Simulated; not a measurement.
## Density-of-states calculation of GdTlPd (part 1 of 2)

GdTlPd (disordered cell, 18 atoms in the cell), computed with DFT PBEsol, scalar-relativistic, plane waves, PAW, spin-polarised.

The structure derives from an entry of the Crystallography Open Database. It belongs to a series of runs on one base structure; here: the glass on a finer mesh. Figures and captions count atoms from 1; the log counts them from 0 in places.

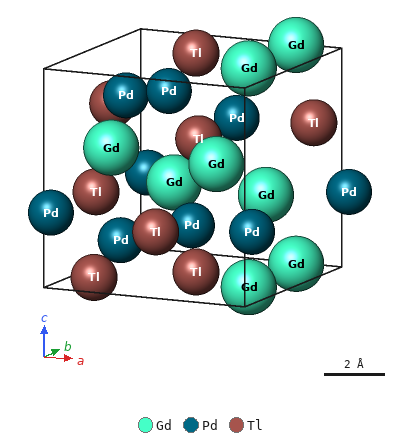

**Figure 1.** The input geometry (spheres-only view of the cell of the calculation, seen slightly off an axis). An atom can appear more than once, as a periodic image.

## Summary

| quantity | value |
| --- | --- |
| outcome | converged |
| electrons treated | 294 |
| free energy | −164588.9819 eV |
| Fermi energy | 14.635 eV |
| gap on the k-point mesh | none (metallic) |
| net moment of the cell | 43.45 μB |
| integrated absolute moment | 43.63 μB |
| pressure | 1.55 GPa |
| largest force (length of the vector) | 0.799 eV/Å |
| hardware | 8 threads of Arm Neoverse V1, 24 GiB of memory available, shared host |
| wall time | 57 s (CPU time 7.2 min) |
| peak memory | 3.8 GiB |

## Remarks

The electronic state found may not be the lowest one. Spin–orbit coupling is left out, which matters for Tl.

## The input
```yaml
crystal:
  lattice:
    - [7.4579597173, 0.0, 0.0]
    - [0.0, 7.4579597173, 0.0]
    - [0.0, 0.0, 7.4579597173]
  atoms:
    - { symbol: Gd, position: [0.7904300146, 0.1412356349, 0.6085836108], spin: 7.62 }
    - { symbol: Gd, position: [0.2927214596, 0.7380434142, 0.372090795], spin: 7.59 }
    - { symbol: Gd, position: [0.2693091282, 0.1377912422, 0.6380092623], spin: 7.6 }
    - { symbol: Gd, position: [0.7917749544, 0.9611770914, 0.0031799143], spin: 7.59 }
    - { symbol: Gd, position: [0.8081903837, 0.438707223, 0.993275541], spin: 7.62 }
    - { symbol: Gd, position: [0.7580665993, 0.7195949221, 0.359290491], spin: 7.6 }
    - { symbol: Pd, position: [0.5216096323, 0.4471494273, 0.2487992013] }
    - { symbol: Pd, position: [0.5299413722, 0.1918555677, 0.9102290829] }
    - { symbol: Pd, position: [0.0421215864, 0.7061514455, 0.0915932673] }
    - { symbol: Pd, position: [0.1851523002, 0.4648051868, 0.8101865465] }
    - { symbol: Pd, position: [0.5425064349, 0.865457028, 0.6654881387] }
    - { symbol: Pd, position: [0.0316870838, 0.0090952939, 0.343958639] }
    - { symbol: Tl, position: [0.9854496674, 0.7419483424, 0.7047467031] }
    - { symbol: Tl, position: [0.4154482842, 0.7093467288, -0.0211417061] }
    - { symbol: Tl, position: [0.5136704697, 0.089208555, 0.2837856867] }
    - { symbol: Tl, position: [0.1807515034, 0.1443858144, 1.0361917541] }
    - { symbol: Tl, position: [0.5406086435, 0.4769611988, 0.6407860987] }
    - { symbol: Tl, position: [0.0674841859, 0.4000228994, 0.3709267607] }
basis:
  ecutwfc: 420
kpoints:
  mp_grid: { grid: [2, 2, 2] }
hamiltonian:
  xc: pbesol
scf:
  occupations: { method: gaussian, width: 0.05 }
  lower_state_search: "off"
  n_extra_bands: 126
output:
  forces: true
  stress: true
  eigenvalues: true
  populations: true
  dos: { projected: true, de: 0.05 }
  bader: true
  write_density: true
  write_potential: true
  elf: true
  volumetric_format: npy
magnetization:
  spin_polarized: true
checkpoint:
  read: start.run
  write: ck
  compress: false
  write_wavefunctions: false
  write_every: 100000
```

Command:
```bash
dft run input.yaml --threads 8 --pin off --max-ram 14336MiB --backend cpu --events-out ev --progress --plain --runs-dir out
```

## What the program printed
```
Warning: checkpoint.read: spin seed differs: saved 6510ab037f10…, current f1d90db12708…; the loaded state replaces the seed-built initial guess (but the starting_ns of a DFT+U solve that opens without the state's occupation matrices), so the run may converge into the producing seed's basin, or, where the symmetry group that follows from this deck's starting moments and starting_ns does not hold the saved magnetisation, lose that magnetisation at its first build. Where atoms have moved since the state was saved, this difference can also decide whether moments are moved with them. A self-consistent run of this deck without the state starts from its starting moments and, under a DFT+U term, its starting_ns
Gd: projections on atomic orbitals take those of the free atom [Kr 4d10] 4f7 5s2 5p6 5d1 6s2, of charge +0.00 (hamiltonian.pseudopotentials.projection_atoms); the dataset's partial waves leave at most 2.5e-4 of an orbital's norm unspanned inside its sphere
scf.n_extra_bands = 126 over 147 filled bands (N_el = 294.0): the run solves 273 bands
Engine: dft, aarch64-unknown-linux-gnu
Pseudopotentials: kind: paw
Pseudopotential: Gd, paw, valence charge 18, recommended cutoff 420 eV (normal), Gd.paw
Pseudopotential: Pd, paw, valence charge 18, recommended cutoff 420 eV (normal), Pd.paw
Pseudopotential: Tl, paw, valence charge 13, recommended cutoff 420 eV (normal), Tl.paw
Functional definition: PBEsol
  exchange = pbesol_x
  correlation = pbesol_c
Crystal: 18 atoms, lattice volume = 414.820 Å³
Basis set: ecut = 420 eV, 8217 PW (Γ), exchange–correlation on 100×100×100 points (8 copies of the dense FFT grid, shifted against one another)
Bands: 273, of which v1, the nominal top of the filled ones, is band 147 counted from 1 (146 counted from 0)
Symmetry: 1 space group operations
Space group: P1 (ITA 1), of the structure as read, at distance tolerance 7.5e-5 Å
Magnetic group: BNS 1.1 (UNI 1), of the structure as read, at distance tolerance 7.5e-5 Å
k-points: 8
Non-local potential: Gd, projectors of the file, l = 0: 3, l = 1: 2, l = 2: 2, l = 3: 3
Non-local potential: Pd, projectors of the file, l = 0: 2, l = 1: 2, l = 2: 2, l = 3: 1
Non-local potential: Tl, projectors of the file, l = 0: 2, l = 1: 2, l = 2: 2, l = 3: 1
PAW form: soft (Blöchl's): semilocal exchange-correlation on the pseudo side does not see the compensation charge
PAW frozen core: Gd, regenerated for the run's functional, and the local potential with it (the file was generated under x = pbe(κ = 0.804, μ = 0.2195149727645171), c = pbe(β = 0.06672455060314922))
PAW frozen core: Pd, regenerated for the run's functional, and the local potential with it (the file was generated under x = pbe(κ = 0.804, μ = 0.2195149727645171), c = pbe(β = 0.06672455060314922))
PAW frozen core: Tl, regenerated for the run's functional, and the local potential with it (the file was generated under x = pbe(κ = 0.804, μ = 0.2195149727645171), c = pbe(β = 0.06672455060314922))
PAW one-centre angular grid: Gd, 590 points (default); XC on 64 Gauss nodes
PAW one-centre angular grid: Pd, 590 points (default); XC on 64 Gauss nodes
PAW one-centre angular grid: Tl, 590 points (default); XC on 64 Gauss nodes
Initial density: read from a saved state, or passed on in memory by an earlier SCF of this step, an earlier step, the calling program or the single point that the run made first
Stability of the state it starts from, as read at its close in the collinear treatment: not read negative (Ritz values of 1 − χ₀K, real part plus size of imaginary part, from 1.1 to 1.2, by its mixing steps under no symmetry); its run was given moments
Starting moments: Σ|m| = 45.62 μB on 6 of 18 sites; this step starts from the density that it was given
Initial wavefunctions: pseudopotential atomic-orbital guess
Functional: x = pbesol(κ = 0.804, μ = 0.12345679012345678), c = pbesol(β = 0.046)
iter 1 solved again at ethr=4.20e-4 eV; its pass at ethr=3.10e-3 eV (dr2=1.24e0 eV) is discarded
SCF iter   1: F=—  HF=-164589.119866 eV  |F-HF|=—  |Δ(HF+E_count)|=         —  Δρ=9.77e-3 (↑5.39e-3 ↓9.77e-3)  dr2=1.23e0  dr2_m=7.15e-2  M=42.453 μB ∫|m|=42.667 μB  β_m=0.30  ethr=4.20e-4  ⟨swp⟩=8.0  Hψ=24947  notcnv=0  defer=4
preconditioner: auto → Kerker (q_TF=auto, 2.576 Å⁻¹)  [metal: Δε(μ)=0.024 eV  Ē_g=16.129 eV  σ=0.050 eV  W_gap=0.26  n_scr=122 (ndim 8)  ℏωp=27.9 eV  f_vac=0.000  D(μ)=16.20/eV (n_scr^D=122)]
spin=Collinear: Kerker preconditioning applied to the charge; magnetization (m = ρ↑ − ρ↓) channel mixes plain (no charge-response kernel on spin).
SCF iter   2: F=—  HF=-164589.034304 eV  |F-HF|=—  |Δ(HF+E_count)|=   8.56e-2  Δρ=4.02e-3 (↑4.02e-3 ↓3.60e-3)  dr2=2.88e-1  dr2_m=9.17e-3  M=42.925 μB ∫|m|=43.123 μB  β_m=0.31  ethr=4.17e-4  ⟨swp⟩=2.5  Hψ=6560  notcnv=0  defer=990
SCF iter   3: F=—  HF=-164589.006992 eV  |F-HF|=—  |Δ(HF+E_count)|=   2.73e-2  Δρ=2.91e-3 (↑2.85e-3 ↓2.91e-3)  dr2=1.88e-1  dr2_m=6.45e-3  M=42.883 μB ∫|m|=43.082 μB  β_m=0.45  ethr=9.79e-5  ⟨swp⟩=2.5  Hψ=4608  notcnv=0  defer=1061
SCF iter   4: F=—  HF=-164588.986704 eV  |F-HF|=—  |Δ(HF+E_count)|=   2.03e-2  Δρ=1.60e-3 (↑1.05e-3 ↓1.60e-3)  dr2=4.64e-2  dr2_m=1.76e-3  M=43.161 μB ∫|m|=43.339 μB  β_m=0.44  ethr=6.39e-5  ⟨swp⟩=2.2  Hψ=4179  notcnv=0  defer=1061
SCF iter   5: F=—  HF=-164588.983186 eV  |F-HF|=—  |Δ(HF+E_count)|=   3.52e-3  Δρ=1.08e-3 (↑6.41e-4 ↓1.08e-3)  dr2=1.11e-2  dr2_m=1.14e-3  M=43.294 μB ∫|m|=43.466 μB  β_m=0.51  ethr=1.58e-5  ⟨swp⟩=2.2  Hψ=3978  notcnv=0  defer=1061
SCF iter   6: F=—  HF=-164588.983510 eV  |F-HF|=—  |Δ(HF+E_count)|=   3.24e-4  Δρ=7.87e-4 (↑4.24e-4 ↓7.87e-4)  dr2=5.60e-3  dr2_m=5.74e-4  M=43.386 μB ∫|m|=43.555 μB  β_m=0.58  ethr=3.79e-6  ⟨swp⟩=2.0  Hψ=4643  notcnv=0  defer=1061
SCF iter   7: F=—  HF=-164588.983479 eV  |F-HF|=—  |Δ(HF+E_count)|=   3.04e-5  Δρ=4.84e-4 (↑1.60e-4 ↓4.84e-4)  dr2=2.01e-3  dr2_m=1.58e-4  M=43.437 μB ∫|m|=43.607 μB  β_m=0.49  ethr=1.90e-6  ⟨swp⟩=2.0  Hψ=4841  notcnv=0  defer=1061
SCF iter   8: F=—  HF=-164588.983222 eV  |F-HF|=—  |Δ(HF+E_count)|=   2.58e-4  Δρ=1.67e-4 (↑1.18e-4 ↓1.67e-4)  dr2=4.07e-4  dr2_m=2.01e-5  M=43.444 μB ∫|m|=43.615 μB  β_m=0.58  ethr=6.84e-7  ⟨swp⟩=2.1  Hψ=4947  notcnv=0  defer=1061
SCF iter   9: F=—  HF=-164588.983209 eV  |F-HF|=—  |Δ(HF+E_count)|=   1.27e-5  Δρ=1.33e-4 (↑5.15e-5 ↓1.33e-4)  dr2=1.50e-4  dr2_m=1.34e-5  M=43.443 μB ∫|m|=43.615 μB  β_m=0.61  ethr=1.38e-7  ⟨swp⟩=2.0  Hψ=5235  notcnv=0  defer=1477
SCF iter  10: F=—  HF=-164588.983214 eV  |F-HF|=—  |Δ(HF+E_count)|=   4.66e-6  Δρ=9.12e-5 (↑3.88e-5 ↓9.12e-5)  dr2=9.34e-5  dr2_m=4.30e-6  M=43.445 μB ∫|m|=43.617 μB  β_m=0.52  ethr=5.09e-8  ⟨swp⟩=2.0  Hψ=4915  notcnv=0  defer=1564
SCF iter  11: F=—  HF=-164588.981912 eV  |F-HF|=—  |Δ(HF+E_count)|=   1.30e-3  Δρ=4.56e-5 (↑3.08e-5 ↓4.56e-5)  dr2=3.44e-5  dr2_m=1.39e-6  M=43.449 μB ∫|m|=43.620 μB  β_m=0.49  ethr=3.18e-8  ⟨swp⟩=2.0  Hψ=5221  notcnv=0  defer=1564
SCF iter  12: F=—  HF=-164588.981909 eV  |F-HF|=—  |Δ(HF+E_count)|=   3.15e-6  Δρ=2.29e-5 (↑1.51e-5 ↓2.29e-5)  dr2=7.81e-6  dr2_m=2.46e-7  M=43.449 μB ∫|m|=43.620 μB  β_m=0.56  ethr=1.17e-8  ⟨swp⟩=2.0  Hψ=4822  notcnv=0  defer=1564
SCF iter  13: F=—  HF=-164588.981908 eV  |F-HF|=—  |Δ(HF+E_count)|=   6.76e-7  Δρ=1.25e-5 (↑7.30e-6 ↓1.25e-5)  dr2=2.20e-6  dr2_m=1.01e-7  M=43.451 μB ∫|m|=43.623 μB  β_m=0.61  ethr=2.66e-9  ⟨swp⟩=2.1  Hψ=4473  notcnv=0  defer=1564
SCF iter  14: F=—  HF=-164588.981908 eV  |F-HF|=—  |Δ(HF+E_count)|=   4.81e-8  Δρ=1.14e-5 (↑5.17e-6 ↓1.14e-5)  dr2=1.66e-6  dr2_m=6.60e-8  M=43.452 μB ∫|m|=43.623 μB  β_m=0.56  ethr=7.48e-10  ⟨swp⟩=2.2  Hψ=4815  notcnv=0  defer=1564
SCF iter  15: F=—  HF=-164588.981908 eV  |F-HF|=—  |Δ(HF+E_count)|=   1.66e-7  Δρ=5.46e-6 (↑3.27e-6 ↓5.46e-6)  dr2=4.15e-7  dr2_m=1.68e-8  M=43.452 μB ∫|m|=43.623 μB  β_m=0.56  ethr=5.65e-10  ⟨swp⟩=2.0  Hψ=3690  notcnv=0  defer=1564
SCF iter  16: F=—  HF=-164588.981908 eV  |F-HF|=—  |Δ(HF+E_count)|=   2.68e-9  Δρ=4.89e-6 (↑2.49e-6 ↓4.89e-6)  dr2=2.63e-7  dr2_m=1.61e-8  M=43.452 μB ∫|m|=43.623 μB  β_m=0.53  ethr=1.41e-10  ⟨swp⟩=2.0  Hψ=4762  notcnv=0  defer=1564
SCF iter  17: F=-164588.981908 eV  HF=-164588.981908 eV  |F-HF|=7.07e-8  |Δ(HF+E_count)|=   7.83e-9  Δρ=2.59e-6 (↑1.50e-6 ↓2.59e-6)  dr2=8.27e-8  dr2_m=4.85e-9  M=43.451 μB ∫|m|=43.623 μB  ethr=3.40e-11  ⟨swp⟩=14.4  Hψ=33935  notcnv=0
SCF 1 converged in 17 iterations: F = -164588.981908 eV  dr2 = 8.27e-8
  greatest PAW one-centre occupation: 0.999 electrons in one spin orbital (limit 2), on the Gd atom at site 3 (counted from 0), in its partial waves of l = 0
```

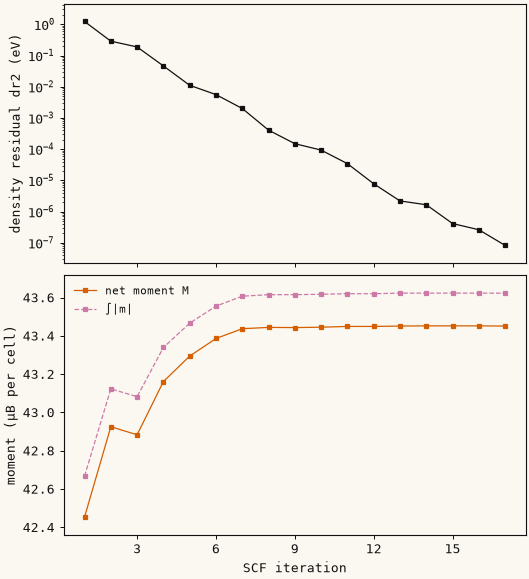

**Figure 2.** Convergence of the self-consistent field: density residual dr2 and magnetic moment against the SCF iteration. The residual falls at every step. The net moment goes from 42.5 to 43.5 μB per cell.

```
SCF converged after 17 iterations
Magnetization: 43.4512 μB (168.7256 up, 125.2744 down)
Absolute magnetization: 43.6303 μB (∫|ρ↑−ρ↓|, with the PAW one-centre terms)
Spin contamination: 0.1742 ħ² per cell (⟨S²⟩ above its minimum at these occupations)
Per-site moments (μB) at R_I (Å): [(6.961835428115646, 1.1541988380188548), (6.948231970224553, 1.1609090466334289), (6.94733459670406, 1.166058244368279), (6.978314834680543, 1.1109593546508716), (6.942420816666655, 1.134175415495582), (6.9547045791594275, 1.1606941474890353), (0.022952314174884737, 1.106689556148299), (0.030026911079434743, 1.1109593546508716), (0.027236074272907303, 1.1325547383276056), (0.007868627390449003, 1.0998193566629069), (0.0028317984520812647, 1.1457919924205382), (0.02213854376778528, 1.131366411870776), (-0.001265975068883457, 1.0998193566629069), (0.003584642678079946, 1.1457919924205382), (0.004657552778652334, 1.106689556148299), (0.006759051481163406, 1.131366411870776), (0.0029759316543388125, 1.197599599882546), (0.00913137708256794, 1.210530949643427)]
Free energy (F): -164588.981908 eV
Harris-Foulkes:  -164588.981908 eV  (|F-HF|=7.07e-8)
Internal energy: -164588.959878 eV  (E = F + TS)
E sigma→0 (E₀):  -164588.970893 eV
Entropy (-TS):   -0.022030 eV (-1.224 meV/atom)
Fermi energy:    14.634987 eV
--- Per-component energies (eV) ---
  E_band       = -1020.788923
  E_kinetic    = 7538.112746
  E_local      = -31591.720788  (includes V_loc(G=0)·N_el)
  E_nonlocal   = 4988.728134
  E_hartree    = 12988.359007
  E_xc         = -3774.337385
  E_vxc        = -3644.093465  (∫ρ·V_xc dr)
  E_paw        = -120316.254414  (= ΣΔE_a)
  E_vpaw       = -4288.527160  (= ΣTr[D̂ρ^β])
  E_aug_tail   = 0.001404  (compensation charges beyond the density's cutoff)
  E_ewald      = -34427.860341
  E_core_change = 6.011760  (= ΣΔE_core)
  E_smearing   = -0.022030  (= −TS)
  E_closure    = 0.000000  (closes the sum)
  Σ components = -164588.981908   (vs F -164588.981908, Δ=0.00e0)
--- Forces (eV/Å), atoms counted from 1 ---
  atom   1  Gd     0.22304475     0.25213597    -0.72487075
  atom   2  Gd     0.14227641     0.17044453     0.60875310
  atom   3  Gd    -0.03730857    -0.45208438    -0.36119105
  atom   4  Gd    -0.04979496    -0.33272928     0.13067353
  atom   5  Gd     0.22789681    -0.07858851    -0.17908998
  atom   6  Gd    -0.00862857     0.07742014     0.44574606
  atom   7  Pd    -0.19436651    -0.00446257    -0.05803293
  atom   8  Pd    -0.16012274     0.44230743    -0.12535511
  atom   9  Pd     0.36750842    -0.04890747    -0.17051592
  atom  10  Pd     0.03518839    -0.32402788     0.06756345
  atom  11  Pd     0.08718818    -0.02898097    -0.00477055
  atom  12  Pd    -0.10009922    -0.00854463     0.18598714
  atom  13  Tl    -0.04120961     0.43262576     0.00829036
  atom  14  Tl     0.13350785     0.05275659     0.01653961
  atom  15  Tl     0.07337962    -0.22517678     0.11059747
  atom  16  Tl    -0.32003455     0.09156623     0.17237970
  atom  17  Tl    -0.18307204     0.18722013    -0.11343105
  atom  18  Tl    -0.19546186    -0.20301066    -0.00924674
  max |Σ_I F_I| component: 1.08e-4 eV/Å
--- Stress (GPa, compression-positive) ---
        1.669212      -0.328344      -0.441774
       -0.328344       1.572864       0.728021
       -0.441774       0.728021       1.420930
  P = ⅓ Tr σ = 1.5543 GPa (15.543 kbar)
--- Band table (eV; the first three rows and the last of 16) ---
  k-point 0 ↑: bands = ["-70.1757", "-70.1568", "-70.0891", "-70.0224", "-69.8809", "-69.6617", "-36.0626", "-36.0193", "-35.9150", "-35.9102", ... 63 levels left out ..., "3.2576", "3.2905", "3.3206", "3.3603", "3.3763", "5.6702", "7.1551", "7.6156", "7.9080", "8.0854", "8.5069", "9.8764", "9.9127", "9.9329", "9.9372", "9.9522", "9.9568", "9.9715", "9.9768", "9.9832", "9.9868", "9.9977", "10.0024", "10.0091", "10.0138", "10.0187", "10.0263", "10.0352", "10.0395",
      "10.0513", "10.0567", "10.0683", "10.0761", "10.0802", "10.0837", "10.0896", "10.0931", "10.0971", "10.0984", "10.1024", "10.1084", "10.1226", "10.1240", "10.1445", "10.1463", "10.1621", "10.1846", "10.1956", "10.1985", "10.2113", "10.2186", "10.2246", "10.2310", "10.3737", "10.5253", "10.5959", "10.7081", "10.7214", "10.7936", "10.8303", "10.8785", "10.9986", "11.0566", "11.0887", "11.1143", "11.2352", "11.2566", "11.3331", "11.4286",
      "11.4699", "11.5358", "11.5493", "11.5934", "11.6212", "11.6697", "11.7577", "11.7689", "11.8008", "11.9168", "11.9519", "12.0029", "12.0194", "12.0943", "12.1734", "12.2352", "12.3700", "12.3983", "12.5708", "12.7396", "13.1447", "13.4458", "13.6817", "13.7353", "13.8368", "14.0378", "14.7567", "14.9790", "15.1959", "15.3268", "15.3773", "15.6232", "15.8442", "15.8731", "16.0299", "16.1741", "16.2975", "16.5524", "16.6825", "16.7657",
      "16.8575", "16.9496", "17.0675", "17.3852", "17.4400", "17.6897", "17.7960", "17.8575", "18.0119", "18.1754", "18.2871", "18.4966", "18.6904", "18.8405", "18.9339", "19.2445", "19.3405", "19.4325", "19.6071", "19.8140", "19.9075", "20.2853", "20.4028", "20.9402", "21.0407", "21.4425", "21.5094", "21.7763", "22.0344", "22.2256", "22.7053", "22.8732", "22.9204", "23.1191", "23.4108", "23.6218", "23.6938", "23.9336", "24.1072", "24.2434",
      "24.4766", "24.5835", "24.6045", "24.7709", "25.0869", "25.1212", "25.2474", "25.4067", "25.4524", "25.5777", "25.7697", "25.9371", "26.0682", "26.2209", "26.3844", "26.4049", "26.6189", "26.8318", "26.9050", "27.0326", "27.1627", "27.4606", "27.5987", "27.7283", "27.8125", "27.9398", "28.3204", "28.4565", "28.6075", "28.6585", "28.8250", "29.0289", "29.5560", "29.6234", "29.7046", "29.8016", "29.8526", "30.3488", "30.3851", "30.5634",
      "30.6210", "30.7767", "31.1029", "31.1532", "31.2560", "31.3416", "31.4597", "31.5214", "31.6694", "31.7715", "31.8780"]
```
